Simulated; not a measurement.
# Bands by layer and vacuum level of bilayer H-MoTe2, part 2 of 4

How far below the vacuum do the levels of bilayer H-MoTe2 lie, and where along the normal do they sit?

From the literature, measured:
- Band energy, valence band top at K minus valence band top at Gamma, bilayer: 0 eV (ARPES (45 eV synchrotron); exfoliated bilayer, measured at 30-40 K; K and Gamma tops degenerate only within experimental resolution; printed as 0 without uncertainty). “Direct Measurement of the Electronic Structure and band gap nature of atomic-layer-thick 2H-MoTe2”, 2020, arxiv:2001.05894.
- Spin–orbit splitting, valence band splitting at K, bilayer (SOC plus interlayer coupling): 225 meV (ARPES (45 eV synchrotron), Gaussian fit of EDC; exfoliated bilayer, measured at 30-40 K; splitting combines spin-orbit and interlayer coupling; measured at a different photon energy from the monolayer). “Direct Measurement of the Electronic Structure and band gap nature of atomic-layer-thick 2H-MoTe2”, 2020, arxiv:2001.05894.
- Band energy, P1 minus P2 PL peak separation (P1 tentatively interlayer exciton from upper conduction band CB2 at K; compared with splitting of two lowest conduction bands at K): 33.9 meV (photoluminescence, multi-Voigt fit; exfoliated bilayer on PDMS, no applied strain; 300 K; Tentative interlayer exciton assignment; separation of overlapping fitted exciton peaks, not a direct conduction-band splitting; P1 seen only at room temperature). “Strain Induced Indirect-to-Direct Bandgap Transition, Photoluminescence Enhancement, and Linewidth Reduction in Bilayer MoTe2”, 2022, arxiv:2209.11835.

DFT, PBEsol, plane-wave PAW, default files, scalar-relativistic (the session's first sound run).

So far, gap on the k-mesh (eV): step 2 (the crystal that the slab is cut from) 0.737.

### 3. Relaxation

System of this step: Te2Mo. The cell holds 6 atoms: 4 Te and 2 Mo. Its edges and angles: a = 3.518 Å, b = 3.518 Å, c = 25.592 Å, α = 90.0°, β = 90.0°, γ = 120.0°. It derives from Te2Mo. How the cell was made: sheets cut from a layered crystal; 2 sheets. Regions: L1, 1 atom (1 Te); L2, 1 atom (1 Mo); L3, 1 atom (1 Te); rest, 3 atoms (2 Te and 1 Mo). Vacuum lies along c.

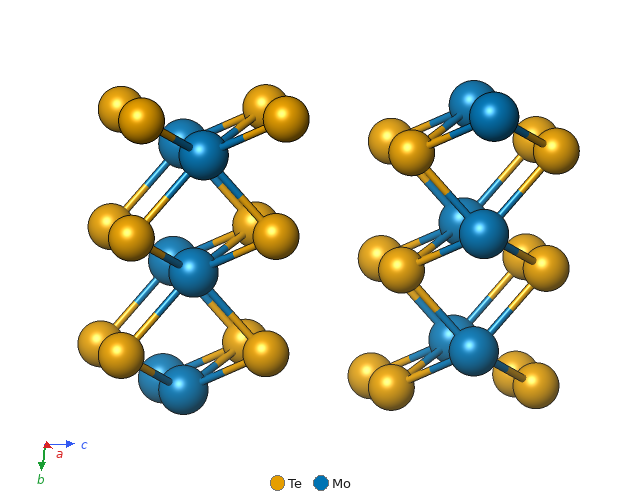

The cell of this step (tellurium orange, molybdenum blue). 2×3×1 cells are drawn.

The cut or typed positions aren't at rest, and spectra shift with geometry, so the relaxation comes first. A dispersion term is on, which sets the spacing of the sheets.

input.yaml reads:

```yaml
crystal:
  lattice:
    - [3.5182, 0.0, 0.0]
    - [-1.7591, 3.046850576, 0.0]
    - [0.0, 0.0, 25.5919888]
  atoms:
    - { symbol: Te, position: [0.333333333, 0.666666667, 0.70693954] }
    - { symbol: Mo, position: [0.666666667, 0.333333333, 0.636503655] }
    - { symbol: Te, position: [0.333333333, 0.666666667, 0.566067769] }
    - { symbol: Te, position: [0.666666667, 0.333333333, 0.433932231] }
    - { symbol: Mo, position: [0.333333333, 0.666666667, 0.363496345] }
    - { symbol: Te, position: [0.666666667, 0.333333333, 0.29306046] }
kpoints:
  mp_grid: { grid: [6, 6, 1] }
scf:
  occupations: { method: fermi_dirac, width: 0.02 }
  n_extra_bands: 8
hamiltonian:
  xc: pbesol
  pseudopotentials: { kind: paw }
  dispersion: d3bj
output:
  forces: true
  write_potential: true
  volumetric_format: []
relax:
  f_tol: 0.03
  max_steps: 45
```

Run with:

```sh
dft run input.yaml --threads 4 --pin off --max-ram 10240MiB --backend cpu --events-out ev --progress --plain --runs-dir out
```

Numbers of over 12 decimals in the logs are rounded to 6 here.

Output:

```text
[...]
Crystal: 6 atoms, lattice volume = 274.332 Å³
Basis set: ecut = 420 eV, 5347 PW (Γ), exchange–correlation on 48×48×360 points (8 copies of the dense FFT grid, shifted against one another)
Bands: 54, of which v1, the nominal top of the filled ones, is band 46 counted from 1 (45 counted from 0)
Symmetry: 12 space group operations
[...]
k-points: 7 of 36
[...]
SCF iter   1: F=—  HF=-37405.190195 eV  |F-HF|=—  |Δ(HF+E_count)|=         —  Δρ=4.19e-3  dr2=9.84e-2  ethr=1.77e-3  ⟨swp⟩=12.3  Hψ=1690  notcnv=0
[...]
SCF iter   6: F=-37405.187858 eV  HF=-37405.187854 eV  |F-HF|=3.40e-6  |Δ(HF+E_count)|=   3.44e-5  Δρ=5.28e-5  dr2=1.88e-5  ethr=2.45e-8  ⟨swp⟩=10.9  Hψ=3311  notcnv=0
SCF 1 converged in 6 iterations: F = -37405.187858 eV  dr2 = 1.88e-5
[...]
relax step   1: F+E_penalty+E_count = -37405.18785763 eV  Δ(F+E_penalty+E_count) = +0.000e0 eV  max|allowed force component| = 2.466e-1 eV/Å  Δτ_max = 0.0000 Å  (6 SCF iters, dr2 threshold 2.25e-5 eV, accepted)
[...]
iter 1 solved again at ethr=2.65e-4 eV; its pass at ethr=3.10e-3 eV (dr2=2.43e-1 eV) is discarded
[...]
SCF iter   8: F=-37405.230500 eV  HF=-37405.230500 eV  |F-HF|=7.64e-8  |Δ(HF+E_count)|=   1.65e-6  Δρ=7.56e-6  dr2=8.00e-7  ethr=4.13e-9  ⟨swp⟩=11.7  Hψ=2957  notcnv=0
SCF 2 converged in 8 iterations: F = -37405.230500 eV  dr2 = 8.00e-7
relax step   2: F+E_penalty+E_count = -37405.23050039 eV  Δ(F+E_penalty+E_count) = -4.264e-2 eV  max|allowed force component| = 3.383e-1 eV/Å  Δτ_max = 0.1901 Å  (8 SCF iters, dr2 threshold 3.80e-6 eV, accepted)
[...]
SCF iter   7: F=-37405.192746 eV  HF=-37405.192748 eV  |F-HF|=1.77e-6  |Δ(HF+E_count)|=   1.03e-5  Δρ=2.33e-5  dr2=2.88e-6  ethr=7.77e-9  ⟨swp⟩=10.3  Hψ=3139  notcnv=0
SCF 3 converged in 7 iterations: F = -37405.192746 eV  dr2 = 2.88e-6
relax step   3: F+E_penalty+E_count = -37405.19274640 eV  Δ(F+E_penalty+E_count) = +3.775e-2 eV  max|allowed force component| = 4.881e-1 eV/Å  Δτ_max = 0.1950 Å  (7 SCF iters, dr2 threshold 7.15e-6 eV, rejected (line search))
SCF iter   1: F=—  HF=-37405.297890 eV  |F-HF|=—  |Δ(HF+E_count)|=         —  Δρ=9.07e-3  dr2=1.95e-1  ethr=2.25e-3  ⟨swp⟩=5.7  Hψ=959  notcnv=0
[...]
SCF iter   9: F=-37405.247083 eV  HF=-37405.247083 eV  |F-HF|=6.55e-10  |Δ(HF+E_count)|=   1.85e-7  Δρ=2.47e-6  dr2=4.70e-8  ethr=1.09e-10  ⟨swp⟩=9.3  Hψ=2729  notcnv=0
SCF 4 converged in 9 iterations: F = -37405.247083 eV  dr2 = 4.70e-8
relax step   4: F+E_penalty+E_count = -37405.24708325 eV  Δ(F+E_penalty+E_count) = -1.658e-2 eV  max|allowed force component| = 1.485e-2 eV/Å  Δτ_max = 0.0509 Å  (9 SCF iters, accepted)
NSCF: frozen V_eff on 7 k-points
the band table was solved once a step of the walk had ended and its energy, with any forces and stress, was formed, with the checks that follow a solve (1834 applications of the Hamiltonian). They found nothing against the state; the energy, forces and stress were not computed again (output.eigenvalues in the input reference)
WARN: The output density's exchange-correlation potential varies sharply where the density is thin. Do not read a vacuum level from v_tot or v_xc, or from such a field of the output density. On a cell that repeats whose density bears no net charge and no dipole along the vacuum's axis use v_es (v_loc + v_h of the components); under efield.dipole_correction with no amplitude use v_es + v_field, which holds any externa [...]
SCF converged after 9 iterations
Free energy (F): -37405.247083 eV
[...]
Internal energy: -37405.247083 eV  (E = F + TS)
E sigma→0 (E₀):  -37405.247083 eV
Entropy (-TS):   -0.000000 eV (-0.000 meV/atom)
Fermi energy:    5.172581 eV
[...]
--- Forces (eV/Å), atoms counted from 1 ---
  atom   1  Te    -0.00000000    -0.00000000    -0.01047488
  atom   2  Mo     0.00000000     0.00000000    -0.01484634
  atom   3  Te     0.00000000    -0.00000000     0.00341757
  atom   4  Te     0.00000000     0.00000000    -0.00341757
  atom   5  Mo     0.00000000    -0.00000000     0.01484634
  atom   6  Te    -0.00000000     0.00000000     0.01047488
  max |Σ_I F_I| component: 4.63e-18 eV/Å
--- Band table (eV; the first three rows and the last of 7) ---
  k-point 0: bands = [... 42 lower, 3.5094, 3.5094, 3.7875, 4.8856, 7.4184, 7.4184, 7.5929, 7.5929, ... 4 higher]
  k-point 1: bands = [... 42 lower, 3.3899, 3.7162, 3.7766, 4.2905, 6.4528, 6.5623, 6.6700, 6.9175, ... 4 higher]
  k-point 2: bands = [... 42 lower, 3.3369, 3.4906, 3.6161, 3.7528, 5.8141, 6.0574, 6.1504, 6.2776, ... 4 higher]
  k-point 6: bands = [... 42 lower, 2.7234, 2.7234, 4.2426, 4.4455, 5.5054, 5.5054, 5.8990, 6.6333, ... 4 higher]
--- Relaxed structure (4 steps of the walk, 3 accepted, 0 SCFs on fresh bases) ---
  F+E_penalty+E_count = -37405.24708325 eV   max|allowed force component| = 1.485e-2 eV/Å
  atoms:
    - { symbol: Te, position: [0.333333, 0.666667, 0.698990] }
    - { symbol: Mo, position: [0.666667, 0.333333, 0.629265] }
    - { symbol: Te, position: [0.333333, 0.666667, 0.559354] }
    - { symbol: Te, position: [0.666667, 0.333333, 0.440646] }
    - { symbol: Mo, position: [0.333333, 0.666667, 0.370735] }
    - { symbol: Te, position: [0.666667, 0.333333, 0.301010] }
```

Elapsed: 13 s, on 4 threads of Intel Xeon at 2.70GHz, shared host; peak memory 0.74 GiB.

The steps of the relaxation:

```tsv
step	energy less that of the first step (eV)	largest force component (eV/Å)
1	0.0000	0.2466
2	-0.0426	0.3383
3	-0.0049	0.4881
4	-0.0592	0.0148
```

Relaxation step 3 was tried and not accepted.

The run keeps the 12 symmetry operations that it works with, so distortions that break them were not tested.

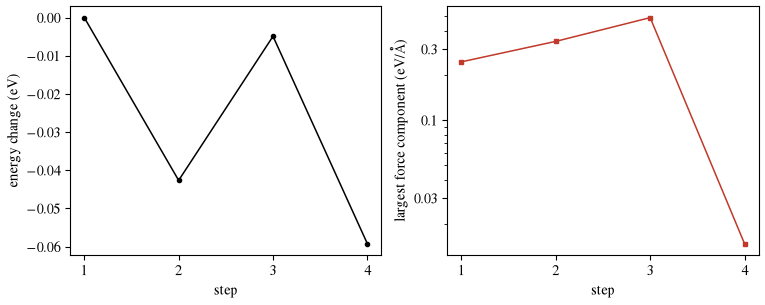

Energy and largest force along the relaxation.

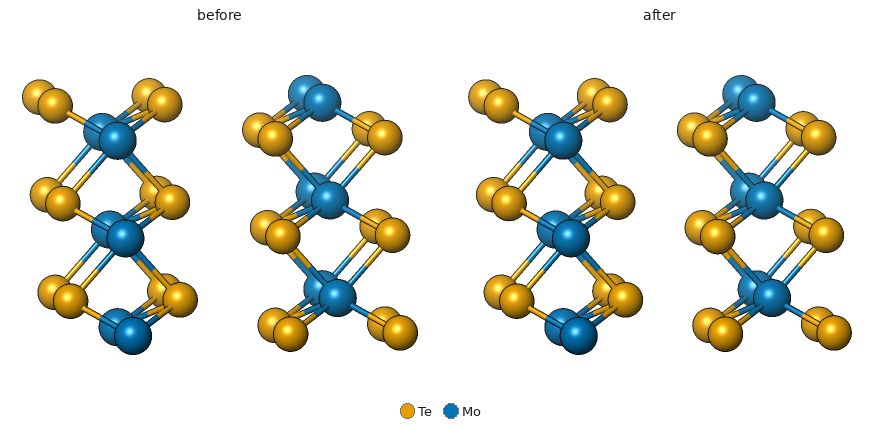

Before and after, at one scale.

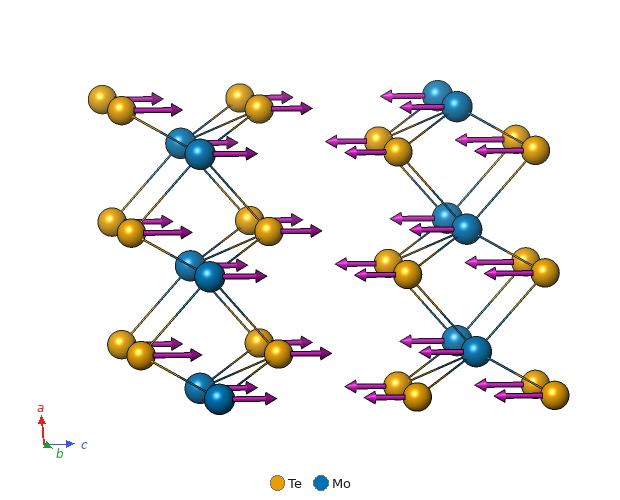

Displacements in the relaxation, exaggerated; the longest in the cell stands for 0.20 Å. 3×2×1 cells are drawn.

The atoms that moved most (Å):

```tsv
atom	dx	dy	dz	length
Te6	0.000	0.000	0.203	0.203
Te1	0.000	0.000	-0.203	0.203
Mo2	0.000	0.000	-0.185	0.185
Mo5	0.000	0.000	0.185	0.185
Te4	0.000	0.000	0.172	0.172
Te3	0.000	0.000	-0.172	0.172
```

Final coordinates:

```xyz
6
Lattice="3.5182 0.0000 0.0000 -1.7591 3.0469 0.0000 0.0000 0.0000 25.5920" Properties=species:S:1:pos:R:3
Te    0.0000    2.0312   17.8885
Mo    1.7591    1.0156   16.1041
Te    0.0000    2.0312   14.3150
Te    1.7591    1.0156   11.2770
Mo    0.0000    2.0312    9.4878
Te    1.7591    1.0156    7.7035
```

A gap read on the k-mesh alone can miss the band edges.

This step gave:

```yaml
free_energy: -37405.2471 eV
fermi_energy: 5.173 eV
symmetry_operations: 12
gap_on_the_k_mesh: 0.6198 eV
ionisation_potential_upper_face: 4.472 eV
upper_vacuum_level_less_the_lowest_empty_level_kohn_sham_affinity: 3.852 eV
ionisation_potential_lower_face: 4.472 eV
```

The relaxation ends 9.9 meV an atom lower, with a largest force component of 0.015 eV/Å.

(Part 2 of 4 ends here.)

[Logs are printed without paths, hosts, clocks, repeated set-up lines and the standing remarks that a program may print on its own settings, such as how far it seeks lower states.]

[Hosts, paths, dates, database ids (printed as entryN), source tags and the programs' standing remarks are cut or masked in the printed files.]

[Maps of the electrostatic potential energy from the program leave out the sawtooth potential of an applied field or a dipole correction, so their vacuum need not be flat; work functions include it.]
